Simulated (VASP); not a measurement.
# Dynamics of CsGdMnSe3 at finite temperature, part 2 of 3

What do the atoms of CsGdMnSe3 do when heated? The start is a cell from a database of measured crystal structures.

VASP 6.6.1; PBE, spin-polarised from a ferromagnetic start, 4f electrons in the core; plane waves and PAW (Gd_3, Cs_sv, Se, Mn).

Still holding for the runs below: The data set Gd_3 holds the 4f electrons frozen in the core, so no f bands or f moments appear. The magnetic state follows from one typed start and may not be the lowest.

So far: Set-up; Relax the host.

### Step 2. Relax the host (continued)

Relaxation path:

| step | energy less that of the first step (eV) | largest force (eV/Å) | pressure (GPa) | volume (Å³) |
| --- | --- | --- | --- | --- |
| 1 | 0.0000 | 0.1860 | 0.58 | 371.76 |
| 2 | -0.0219 | 0.1878 | 0.12 | 376.62 |
| 3 | -0.0258 | 0.2101 | -0.15 | 379.77 |
| 4 | -0.0349 | 0.1348 | -0.04 | 379.89 |
| 5 | -0.0388 | 0.1256 | 0.21 | 380.06 |
| 6 | -0.0450 | 0.0981 | 0.11 | 382.20 |
| 7 | -0.0480 | 0.0672 | 0.00 | 384.98 |
| 8 | -0.0480 | 0.0707 | -0.02 | 385.43 |
| 9 | -0.0491 | 0.0559 | -0.02 | 385.17 |
| 10 | -0.0499 | 0.0309 | 0.02 | 384.61 |
| 11 | -0.0509 | 0.0394 | 0.01 | 384.60 |
| 12 | -0.0518 | 0.0433 | -0.01 | 384.58 |
| 13 | -0.0526 | 0.0336 | 0.05 | 384.33 |
| 14 | -0.0528 | 0.0410 | 0.18 | 383.59 |
| 15 | -0.0533 | 0.0253 | 0.11 | 383.93 |
| 16 | -0.0538 | 0.0262 | 0.09 | 384.25 |
| 17 | -0.0545 | 0.0356 | 0.01 | 385.21 |
| 18 | -0.0545 | 0.0451 | 0.02 | 385.43 |
| 19 | -0.0545 | 0.0457 | 0.00 | 385.67 |
| 20 | -0.0547 | 0.0399 | 0.00 | 385.80 |
| 21 | -0.0552 | 0.0244 | -0.02 | 386.19 |

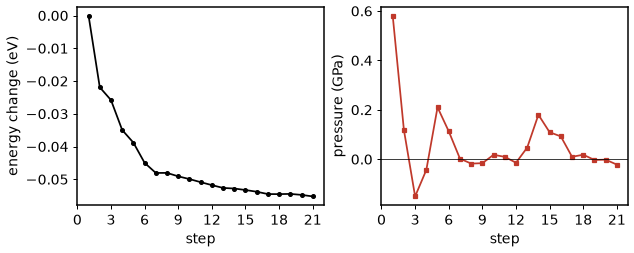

Energy and pressure along the relaxation.

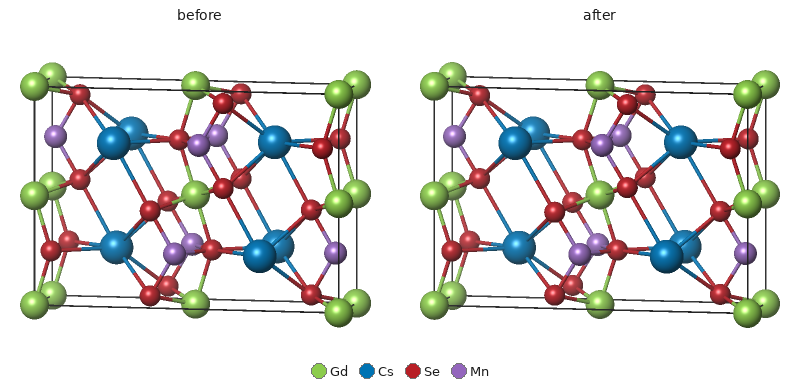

Before and after, at one scale.

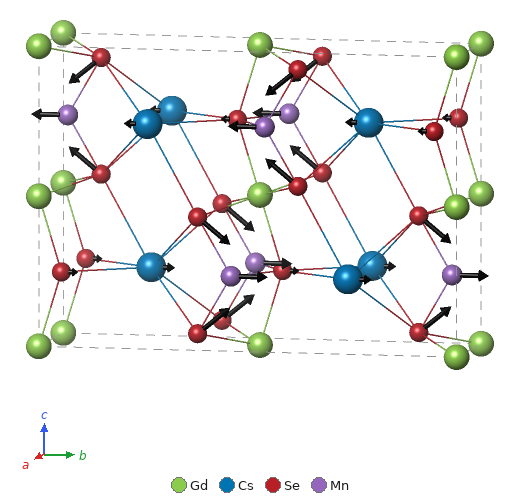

Displacements in the relaxation, exaggerated, measured against the changing cell; the longest in the cell stands for 0.09 Å. Some periodic images of atoms are drawn too.

| conventional cell, symmetrised | before | after | change |
| --- | --- | --- | --- |
| a (Å) | 4.236 | 4.265 | +0.7 % |
| b (Å) | 15.761 | 16.221 | +2.9 % |
| c (Å) | 11.138 | 11.164 | +0.2 % |
| volume (Å³/atom) | 30.98 | 32.18 | +3.9 % |

The atoms that moved most (Å, as changes of fractional coordinates times the final cell):

| atom | dx | dy | dz | length |
| --- | --- | --- | --- | --- |
| Se7 | 0.000 | 0.067 | -0.054 | 0.086 |
| Se10 | 0.000 | 0.067 | 0.054 | 0.086 |
| Se8 | 0.000 | -0.067 | -0.054 | 0.086 |
| Se9 | 0.000 | -0.067 | 0.054 | 0.086 |
| Mn12 | 0.000 | 0.072 | 0.000 | 0.072 |
| Mn11 | 0.000 | -0.072 | 0.000 | 0.072 |
| Cs3 | 0.000 | -0.030 | 0.000 | 0.030 |
| Cs4 | 0.000 | 0.030 | 0.000 | 0.030 |

Final coordinates:

```cif
data_structure
_symmetry_space_group_name_H-M 'P 1'
_symmetry_Int_Tables_number 1
_cell_length_a 8.3861
_cell_length_b 8.3861
_cell_length_c 11.1636
_cell_angle_alpha 90.000
_cell_angle_beta 90.000
_cell_angle_gamma 150.535
_cell_volume 386.19
loop_
_atom_site_label
_atom_site_type_symbol
_atom_site_fract_x
_atom_site_fract_y
_atom_site_fract_z
_atom_site_occupancy
Gd1 Gd 0.00000 0.00000 0.00000 1
Gd2 Gd 0.00000 0.00000 0.50000 1
Cs3 Cs 0.74174 0.25826 0.25000 1
Cs4 Cs 0.25826 0.74174 0.75000 1
Se5 Se 0.05549 0.94451 0.25000 1
Se6 Se 0.94451 0.05549 0.75000 1
Se7 Se 0.61584 0.38416 0.93949 1
Se8 Se 0.38416 0.61584 0.43949 1
Se9 Se 0.38416 0.61584 0.06051 1
Se10 Se 0.61584 0.38416 0.56051 1
Mn11 Mn 0.46435 0.53565 0.25000 1
Mn12 Mn 0.53565 0.46435 0.75000 1
```

Numbers from this step:

```
electronic cycles                                 : 144
electrons                                         : 86
free energy (TOTEN)                               : -65.9858 eV
Fermi energy                                      : 2.245 eV
moment of the cell, from the last line of the log : 10 μB
metallic                                          : no
gap on the k-mesh                                 : 0.5006 eV
least direct gap on the k-mesh                    : 0.9567 eV
```

Spin moment in the PAW sphere by atom:

| atom | spin moment in the PAW sphere (μB) |
| --- | --- |
| Gd1 | 0.07 |
| Gd2 | 0.07 |
| Cs3 | 0.01 |
| Cs4 | 0.01 |
| Se5 | 0.07 |
| Se6 | 0.07 |
| Se7 | 0.06 |
| Se8 | 0.06 |
| Se9 | 0.06 |
| Se10 | 0.06 |
| Mn11 | 4.13 |
| Mn12 | 4.13 |

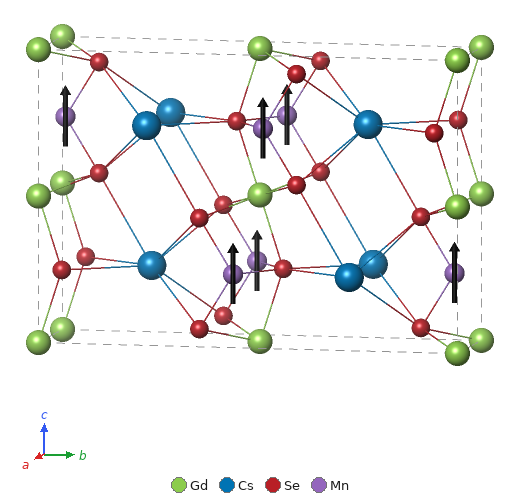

Spin moment in the PAW sphere as arrows, the longest 4.13 μB. Up and down stand for the sign. Arrows give size and sign along the axis of quantisation, drawn up and down the page. Some periodic images of atoms are drawn too.

The run ended after 21 ionic steps, 0.055 eV below its first step, once forces and stress met EDIFFG = -0.03.

### Step 3. Molecular dynamics

System of this step: CsGdMnSe3. Symmetry: Cmcm, No. 63, orthorhombic system. Conventional cell: a = 4.265 Å, b = 16.221 Å, c = 11.164 Å, α = 90.00°, β = 90.00°, γ = 90.00°. Nearest to Gd lie 6 Se at 2.92 to 2.93 Å. Cs has 8 Se at 3.70 to 4.02 Å nearest. Nearest to Se lie 2 Mn at 2.60 Å and 2 Gd at 2.93 Å and 2 Cs at 3.70 Å. Se has 1 Mn at 2.48 Å and 2 Gd at 2.92 Å and 3 Cs at 3.79 to 4.02 Å nearest. Nearest to Mn lie 4 Se at 2.48 to 2.60 Å. Farther neighbours and most contacts between anions are not listed.

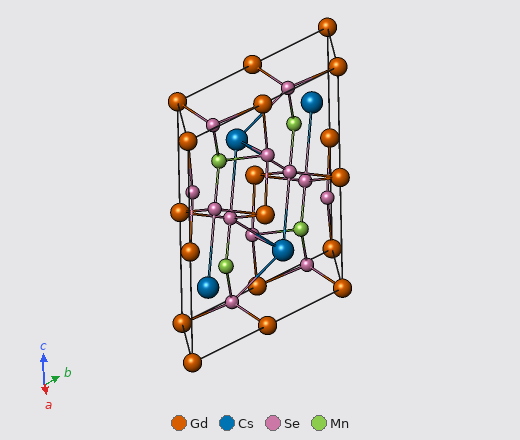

The cell of this step (gadolinium orange, caesium blue, selenium pink, manganese green). Bonds to atoms that aren't drawn are left out. Some periodic images of atoms are drawn too.

Few k-points, a looser threshold and, at fixed cell, a modest cutoff make many steps affordable, at some cost in the accuracy of forces and more in that of pressure. The electronic smearing is set to the highest ionic temperature of the stage, and to no less than 300 K.

INCAR reads:

```
SYSTEM = CsGdMnSe3
PREC = Normal
ENCUT = 230
EDIFF = 1E-04
NELM = 120
ISMEAR = -1
SIGMA = 0.1034
LREAL = Auto
ALGO = Fast
GGA = PE
NBANDS = 132
ISPIN = 2
MAGMOM = 0 0 0 0 0 0 0 0 0 0 0 0 0 0 0 0 0 0 0 0 4 4 4 4
LASPH = .TRUE.
LMAXMIX = 6
LWAVE = .FALSE.
LCHARG = .FALSE.
NCORE = 4
IBRION = 0
NSW = 250
POTIM = 2
TEBEG = 1200
TEEND = 1200
ISYM = 0
ISIF = 2
NELMIN = 4
MAXMIX = 40
NBLOCK = 1
RANDOM_SEED = 26689 0 0
NWRITE = 1
MDALGO = 5
CSVR_PERIOD = 20
```

POSCAR reads:

```
CsGdMnSe3
1.0
    2.1326723908     -8.1103794364      0.0000000000
    4.2653447816     16.2207588728      0.0000000000
    0.0000000000      0.0000000000     11.1635862785
Gd Cs Se Mn
4 4 12 4
Direct
    0.0000000000      0.0000000000      0.0000000000
    0.0000000000      0.5000000000      0.0000000000
    0.0000000000      0.0000000000      0.5000000000
    0.0000000000      0.5000000000      0.5000000000
    0.7417446611      0.1291276694      0.2500000000
    0.7417446611      0.6291276694      0.2500000000
    0.2582553389      0.3708723306      0.7500000000
    0.2582553389      0.8708723306      0.7500000000
    0.0554929159      0.4722535420      0.2500000000
    0.0554929159      0.9722535421      0.2500000000
    0.9445070841      0.0277464579      0.7500000000
    0.9445070841      0.5277464579      0.7500000000
    0.6158432388      0.1920783806      0.9394851225
    0.6158432388      0.6920783806      0.9394851225
    0.3841567612      0.3079216194      0.4394851225
    0.3841567612      0.8079216194      0.4394851225
    0.3841567612      0.3079216194      0.0605148775
    0.3841567612      0.8079216194      0.0605148775
    0.6158432388      0.1920783806      0.5605148775
    0.6158432388      0.6920783806      0.5605148775
    0.4643489224      0.2678255388      0.2500000000
    0.4643489224      0.7678255388      0.2500000000
    0.5356510776      0.2321744612      0.7500000000
    0.5356510776      0.7321744612      0.7500000000
```

KPOINTS reads:

```
Automatic mesh
0
Gamma
1 1 1
0 0 0
```

Potentials, in the order of the species: Gd_3, Cs_sv, Se and Mn (PBE family, release 64).

Launch:

```bash
> mpirun -np 4 vasp_gam
```

The log of the run:

```text
[banner, memory and clock lines left out]
running    4 mpi-ranks, on    1 nodes
 distrk:  each k-point on    4 cores,    1 groups
 distr:  one band on    4 cores,    1 groups

 POSCAR found type information on POSCAR GdCsSeMn
 POSCAR found :  4 types and      24 ions
 LDA part: xc-table for (Slater+PW92), standard interpolation
 POSCAR, INCAR and KPOINTS ok, starting setup
 FFT: planning ... GRIDC
 FFT: planning ... GRID_SOFT
 FFT: planning ... GRID
 WAVECAR not read
 prediction of wavefunctions initialized - no I/O
 entering main loop
       N       E                     dE             d eps       ncg     rms          rms(c)
DAV:   1     0.105136667869E+04    0.10514E+04   -0.50370E+04   592   0.616E+02
DAV:   2     0.230852416530E+02   -0.10283E+04   -0.91812E+03   672   0.199E+02
DAV:   3    -0.132320361369E+03   -0.15541E+03   -0.14892E+03   688   0.772E+01
DAV:   4    -0.139868196077E+03   -0.75478E+01   -0.74700E+01   680   0.213E+01
DAV:   5    -0.140121356416E+03   -0.25316E+00   -0.25267E+00   728   0.350E+00    0.533E+01
RMM:   6    -0.156666738971E+03   -0.16545E+02   -0.17139E+02   528   0.326E+01    0.745E+01
RMM:   7    -0.129605973814E+03    0.27061E+02   -0.38446E+01   529   0.163E+01    0.336E+01
RMM:   8    -0.131258507167E+03   -0.16525E+01   -0.47058E+00   529   0.384E+00    0.158E+01
RMM:   9    -0.130592375106E+03    0.66613E+00   -0.30175E+00   543   0.359E+00    0.843E+00
RMM:  10    -0.130268725503E+03    0.32365E+00   -0.10230E+00   584   0.205E+00    0.614E+00
RMM:  11    -0.130112856660E+03    0.15587E+00   -0.43474E-01   540   0.106E+00    0.377E+00
RMM:  12    -0.130075311496E+03    0.37545E-01   -0.50231E-01   558   0.108E+00    0.111E+00
RMM:  13    -0.130078444114E+03   -0.31326E-02   -0.56814E-02   573   0.387E-01    0.664E-01
RMM:  14    -0.130080900527E+03   -0.24564E-02   -0.13773E-02   562   0.212E-01    0.375E-01
RMM:  15    -0.130081631820E+03   -0.73129E-03   -0.85438E-03   530   0.161E-01    0.173E-01
RMM:  16    -0.130082060143E+03   -0.42832E-03   -0.27772E-03   542   0.862E-02    0.123E-01
RMM:  17    -0.130082097177E+03   -0.37034E-04   -0.37093E-04   424   0.356E-02
      1 T=  1302. E= -.12621088E+03 F= -.13008210E+03 E0= -.13003410E+03  EK= 0.38712E+01 SP= 0.00E+00 SK= 0.00E+00 mag=     19.746
 bond charge predicted
       N       E                     dE             d eps       ncg     rms          rms(c)
DAV:   1    -0.130023822126E+03    0.58238E-01   -0.48668E+00   592   0.475E+00    0.168E+00
RMM:   2    -0.130061306987E+03   -0.37485E-01   -0.18670E-01   528   0.107E+00    0.829E-01
RMM:   3    -0.130071963399E+03   -0.10656E-01   -0.32274E-02   561   0.500E-01    0.349E-01
RMM:   4    -0.130072429645E+03   -0.46625E-03   -0.71606E-03   589   0.215E-01    0.273E-01
RMM:   5    -0.130072416554E+03    0.13090E-04   -0.14479E-03   529   0.918E-02    0.218E-01
RMM:   6    -0.130072303628E+03    0.11293E-03   -0.48656E-04   474   0.505E-02    0.947E-02
RMM:   7    -0.130072318552E+03   -0.14924E-04   -0.26025E-04   423   0.370E-02
      2 T=  1342. E= -.12608146E+03 F= -.13007232E+03 E0= -.13002476E+03  EK= 0.39909E+01 SP= 0.00E+00 SK= 0.00E+00 mag=     19.747
[... from here on, the cycles between the ionic steps are left out ...]
      5 T=  1442. E= -.12562786E+03 F= -.12991382E+03 E0= -.12986604E+03  EK= 0.42860E+01 SP= 0.00E+00 SK= 0.00E+00 mag=     19.746
      9 T=  1803. E= -.12398110E+03 F= -.12934272E+03 E0= -.12929192E+03  EK= 0.53616E+01 SP= 0.00E+00 SK= 0.00E+00 mag=     19.723
     13 T=  1367. E= -.12438621E+03 F= -.12845115E+03 E0= -.12839461E+03  EK= 0.40649E+01 SP= 0.00E+00 SK= 0.00E+00 mag=     19.683
     17 T=  1090. E= -.12460972E+03 F= -.12784898E+03 E0= -.12778913E+03  EK= 0.32393E+01 SP= 0.00E+00 SK= 0.00E+00 mag=     19.660
     21 T=   857. E= -.12509485E+03 F= -.12764166E+03 E0= -.12758299E+03  EK= 0.25468E+01 SP= 0.00E+00 SK= 0.00E+00 mag=     19.675
     25 T=  1116. E= -.12418330E+03 F= -.12750077E+03 E0= -.12744643E+03  EK= 0.33175E+01 SP= 0.00E+00 SK= 0.00E+00 mag=     19.713
     29 T=  1240. E= -.12351979E+03 F= -.12720712E+03 E0= -.12715776E+03  EK= 0.36873E+01 SP= 0.00E+00 SK= 0.00E+00 mag=     19.750
     33 T=  1199. E= -.12326281E+03 F= -.12682654E+03 E0= -.12678242E+03  EK= 0.35637E+01 SP= 0.00E+00 SK= 0.00E+00 mag=     19.790
     37 T=  1071. E= -.12332010E+03 F= -.12650557E+03 E0= -.12646557E+03  EK= 0.31855E+01 SP= 0.00E+00 SK= 0.00E+00 mag=     19.816
     41 T=   914. E= -.12361275E+03 F= -.12632915E+03 E0= -.12629201E+03  EK= 0.27164E+01 SP= 0.00E+00 SK= 0.00E+00 mag=     19.836
     45 T=  1147. E= -.12288135E+03 F= -.12629171E+03 E0= -.12625648E+03  EK= 0.34104E+01 SP= 0.00E+00 SK= 0.00E+00 mag=     19.848
     49 T=  1142. E= -.12290269E+03 F= -.12629775E+03 E0= -.12626350E+03  EK= 0.33951E+01 SP= 0.00E+00 SK= 0.00E+00 mag=     19.854
     53 T=   979. E= -.12336077E+03 F= -.12627248E+03 E0= -.12623840E+03  EK= 0.29117E+01 SP= 0.00E+00 SK= 0.00E+00 mag=     19.855
     57 T=  1121. E= -.12289524E+03 F= -.12622776E+03 E0= -.12619369E+03  EK= 0.33325E+01 SP= 0.00E+00 SK= 0.00E+00 mag=     19.854
     61 T=   766. E= -.12389284E+03 F= -.12617153E+03 E0= -.12613700E+03  EK= 0.22787E+01 SP= 0.00E+00 SK= 0.00E+00 mag=     19.849
     65 T=   797. E= -.12378958E+03 F= -.12615855E+03 E0= -.12612307E+03  EK= 0.23690E+01 SP= 0.00E+00 SK= 0.00E+00 mag=     19.839
     69 T=   812. E= -.12375640E+03 F= -.12617029E+03 E0= -.12613277E+03  EK= 0.24139E+01 SP= 0.00E+00 SK= 0.00E+00 mag=     19.824
     73 T=  1030. E= -.12311348E+03 F= -.12617504E+03 E0= -.12613315E+03  EK= 0.30616E+01 SP= 0.00E+00 SK= 0.00E+00 mag=     19.792
     77 T=  1201. E= -.12258014E+03 F= -.12615140E+03 E0= -.12610152E+03  EK= 0.35713E+01 SP= 0.00E+00 SK= 0.00E+00 mag=     19.727
     81 T=   994. E= -.12313557E+03 F= -.12609117E+03 E0= -.12603053E+03  EK= 0.29556E+01 SP= 0.00E+00 SK= 0.00E+00 mag=     19.631
     85 T=   989. E= -.12306736E+03 F= -.12600682E+03 E0= -.12593571E+03  EK= 0.29395E+01 SP= 0.00E+00 SK= 0.00E+00 mag=     19.525
     89 T=  1026. E= -.12282727E+03 F= -.12587869E+03 E0= -.12579985E+03  EK= 0.30514E+01 SP= 0.00E+00 SK= 0.00E+00 mag=     19.439
     93 T=   974. E= -.12281977E+03 F= -.12571478E+03 E0= -.12563276E+03  EK= 0.28950E+01 SP= 0.00E+00 SK= 0.00E+00 mag=     19.408
     97 T=  1041. E= -.12258597E+03 F= -.12567983E+03 E0= -.12560110E+03  EK= 0.30939E+01 SP= 0.00E+00 SK= 0.00E+00 mag=     19.458
    101 T=  1039. E= -.12275124E+03 F= -.12584002E+03 E0= -.12577161E+03  EK= 0.30888E+01 SP= 0.00E+00 SK= 0.00E+00 mag=     19.579
    105 T=  1020. E= -.12299740E+03 F= -.12603100E+03 E0= -.12597695E+03  EK= 0.30336E+01 SP= 0.00E+00 SK= 0.00E+00 mag=     19.711
    109 T=   930. E= -.12332897E+03 F= -.12609439E+03 E0= -.12605335E+03  EK= 0.27654E+01 SP= 0.00E+00 SK= 0.00E+00 mag=     19.809
    113 T=  1119. E= -.12269415E+03 F= -.12602013E+03 E0= -.12598876E+03  EK= 0.33260E+01 SP= 0.00E+00 SK= 0.00E+00 mag=     19.867
    117 T=  1078. E= -.12259484E+03 F= -.12580115E+03 E0= -.12577506E+03  EK= 0.32063E+01 SP= 0.00E+00 SK= 0.00E+00 mag=     19.895
    121 T=  1357. E= -.12153743E+03 F= -.12557232E+03 E0= -.12554765E+03  EK= 0.40349E+01 SP= 0.00E+00 SK= 0.00E+00 mag=     19.902
    125 T=  1488. E= -.12102441E+03 F= -.12544905E+03 E0= -.12542401E+03  EK= 0.44246E+01 SP= 0.00E+00 SK= 0.00E+00 mag=     19.900
    129 T=  1423. E= -.12121224E+03 F= -.12544401E+03 E0= -.12541816E+03  EK= 0.42318E+01 SP= 0.00E+00 SK= 0.00E+00 mag=     19.896
    133 T=  1208. E= -.12186898E+03 F= -.12546073E+03 E0= -.12543429E+03  EK= 0.35918E+01 SP= 0.00E+00 SK= 0.00E+00 mag=     19.893
    137 T=   954. E= -.12261572E+03 F= -.12545115E+03 E0= -.12542455E+03  EK= 0.28354E+01 SP= 0.00E+00 SK= 0.00E+00 mag=     19.891
    141 T=   991. E= -.12248877E+03 F= -.12543517E+03 E0= -.12540919E+03  EK= 0.29464E+01 SP= 0.00E+00 SK= 0.00E+00 mag=     19.893
    145 T=  1161. E= -.12199616E+03 F= -.12544655E+03 E0= -.12542175E+03  EK= 0.34504E+01 SP= 0.00E+00 SK= 0.00E+00 mag=     19.899
    149 T=   961. E= -.12261978E+03 F= -.12547683E+03 E0= -.12545351E+03  EK= 0.28570E+01 SP= 0.00E+00 SK= 0.00E+00 mag=     19.907
    153 T=  1079. E= -.12232743E+03 F= -.12553666E+03 E0= -.12551469E+03  EK= 0.32092E+01 SP= 0.00E+00 SK= 0.00E+00 mag=     19.914
    157 T=  1219. E= -.12198473E+03 F= -.12560770E+03 E0= -.12558659E+03  EK= 0.36230E+01 SP= 0.00E+00 SK= 0.00E+00 mag=     19.919
    161 T=  1399. E= -.12149735E+03 F= -.12565521E+03 E0= -.12563413E+03  EK= 0.41579E+01 SP= 0.00E+00 SK= 0.00E+00 mag=     19.920
    165 T=  1217. E= -.12204995E+03 F= -.12566812E+03 E0= -.12564608E+03  EK= 0.36182E+01 SP= 0.00E+00 SK= 0.00E+00 mag=     19.915
    169 T=  1066. E= -.12254707E+03 F= -.12571776E+03 E0= -.12569428E+03  EK= 0.31707E+01 SP= 0.00E+00 SK= 0.00E+00 mag=     19.909
    173 T=   834. E= -.12336483E+03 F= -.12584334E+03 E0= -.12581837E+03  EK= 0.24785E+01 SP= 0.00E+00 SK= 0.00E+00 mag=     19.901
    177 T=  1035. E= -.12297585E+03 F= -.12605198E+03 E0= -.12602504E+03  EK= 0.30761E+01 SP= 0.00E+00 SK= 0.00E+00 mag=     19.889
    181 T=  1310. E= -.12237698E+03 F= -.12627057E+03 E0= -.12624056E+03  EK= 0.38936E+01 SP= 0.00E+00 SK= 0.00E+00 mag=     19.871
    185 T=  1392. E= -.12225841E+03 F= -.12639589E+03 E0= -.12636096E+03  EK= 0.41375E+01 SP= 0.00E+00 SK= 0.00E+00 mag=     19.840
    189 T=  1357. E= -.12233657E+03 F= -.12636945E+03 E0= -.12632776E+03  EK= 0.40329E+01 SP= 0.00E+00 SK= 0.00E+00 mag=     19.797
    193 T=  1203. E= -.12264802E+03 F= -.12622407E+03 E0= -.12617329E+03  EK= 0.35760E+01 SP= 0.00E+00 SK= 0.00E+00 mag=     19.735
    197 T=  1208. E= -.12247473E+03 F= -.12606625E+03 E0= -.12600632E+03  EK= 0.35915E+01 SP= 0.00E+00 SK= 0.00E+00 mag=     19.666
    201 T=  1341. E= -.12205528E+03 F= -.12604068E+03 E0= -.12597466E+03  EK= 0.39854E+01 SP= 0.00E+00 SK= 0.00E+00 mag=     19.607
    205 T=  1192. E= -.12267744E+03 F= -.12622134E+03 E0= -.12615458E+03  EK= 0.35439E+01 SP= 0.00E+00 SK= 0.00E+00 mag=     19.582
    209 T=  1264. E= -.12278898E+03 F= -.12654795E+03 E0= -.12648504E+03  EK= 0.37590E+01 SP= 0.00E+00 SK= 0.00E+00 mag=     19.606
    213 T=  1700. E= -.12184799E+03 F= -.12690095E+03 E0= -.12684488E+03  EK= 0.50530E+01 SP= 0.00E+00 SK= 0.00E+00 mag=     19.665
    217 T=  1608. E= -.12235195E+03 F= -.12713287E+03 E0= -.12708462E+03  EK= 0.47809E+01 SP= 0.00E+00 SK= 0.00E+00 mag=     19.735
    221 T=  1309. E= -.12329283E+03 F= -.12718435E+03 E0= -.12714222E+03  EK= 0.38915E+01 SP= 0.00E+00 SK= 0.00E+00 mag=     19.788
    225 T=  1300. E= -.12326130E+03 F= -.12712500E+03 E0= -.12708639E+03  EK= 0.38637E+01 SP= 0.00E+00 SK= 0.00E+00 mag=     19.817
    229 T=  1379. E= -.12291934E+03 F= -.12701811E+03 E0= -.12697996E+03  EK= 0.40988E+01 SP= 0.00E+00 SK= 0.00E+00 mag=     19.821
    233 T=  1299. E= -.12305294E+03 F= -.12691573E+03 E0= -.12687577E+03  EK= 0.38628E+01 SP= 0.00E+00 SK= 0.00E+00 mag=     19.809
    237 T=  1089. E= -.12361209E+03 F= -.12684898E+03 E0= -.12680646E+03  EK= 0.32369E+01 SP= 0.00E+00 SK= 0.00E+00 mag=     19.791
    241 T=  1119. E= -.12353821E+03 F= -.12686487E+03 E0= -.12682047E+03  EK= 0.33267E+01 SP= 0.00E+00 SK= 0.00E+00 mag=     19.778
    245 T=  1424. E= -.12274309E+03 F= -.12697650E+03 E0= -.12693128E+03  EK= 0.42334E+01 SP= 0.00E+00 SK= 0.00E+00 mag=     19.775
    249 T=  1677. E= -.12211835E+03 F= -.12710461E+03 E0= -.12705870E+03  EK= 0.49863E+01 SP= 0.00E+00 SK= 0.00E+00 mag=     19.772
Information: wavefunction orthogonal band  132  0.8943
 bond charge predicted
 prediction of wavefunctions
       N       E                     dE             d eps       ncg     rms          rms(c)
DAV:   1    -0.127117110042E+03   -0.12591E-01   -0.32660E-02   904   0.193E+00    0.114E-01
RMM:   2    -0.127118749095E+03   -0.16391E-02   -0.16448E-02   545   0.215E-01    0.951E-02
RMM:   3    -0.127119152454E+03   -0.40336E-03   -0.33604E-03   545   0.102E-01    0.741E-02
RMM:   4    -0.127119221239E+03   -0.68785E-04   -0.58886E-04   385   0.446E-02
    250 T=  1572. E= -.12244545E+03 F= -.12711922E+03 E0= -.12707301E+03  EK= 0.46738E+01 SP= 0.00E+00 SK= 0.00E+00 mag=     19.771
 bond charge predicted
 prediction of wavefunctions
 wavefunctions rotated
```

Elapsed: 29 min, on 4 MPI ranks of Intel Xeon 6975P-C (Granite Rapids), shared host; peak memory 0.87 GiB.

(Part 2 of 3 ends here.)

[Lines on the potential files, build, host, timing and source positions are cut from VASP's logs without a mark.]

[Logs are printed without paths, hosts, clocks, repeated set-up lines and the standing remarks that a program may print on its own settings, such as how far it seeks lower states.]

[Hosts, paths, dates, database ids (printed as entryN), source tags and the programs' standing remarks are cut or masked in the printed files.]

[Runs that stopped without an error message from VASP are left out.]
